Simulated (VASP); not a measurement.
```xyz
1
Lattice="10.9876 0.0000 0.0000 -5.4938 9.5156 0.0000 0.0000 0.0000 4.4211" Properties=species:S:1:pos:R:3 pbc="T T T"
Sr    0.0000    0.0000    0.0000
```

Space group P6/mmm; a structure from a database of computed crystals, not necessarily the ambient phase.

Computed with Kohn-Sham DFT of a periodic cell, PBE, VASP PAW PBE potentials, recommended in VASP 6.6.1.

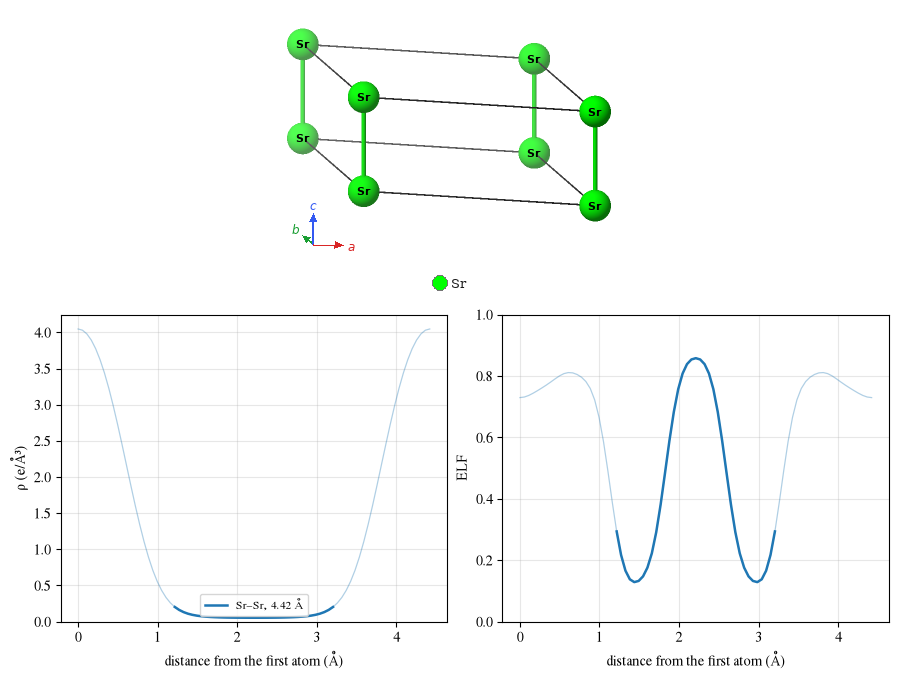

Sr. Valence pseudo-density and ELF along straight lines between neighbouring atoms. Thin, pale parts lie inside the atomic spheres. The structure is drawn too.

The density is the valence pseudo-density of a PAW calculation; it isn't the true density close to the nuclei.

Question: What can be read from the curves?

Answer: Sr–Sr (4.42 Å): the density is about 0.05 e/Å³ at the midpoint; the ELF peaks at about 0.85 between the atoms.

The PBE single point behind this took 53 s of wall time on one MPI rank of Intel Xeon 6975P-C (Granite Rapids). The command was `mpirun -np 1 vasp_std > vasp.out`. The host was shared, so the time is rough.
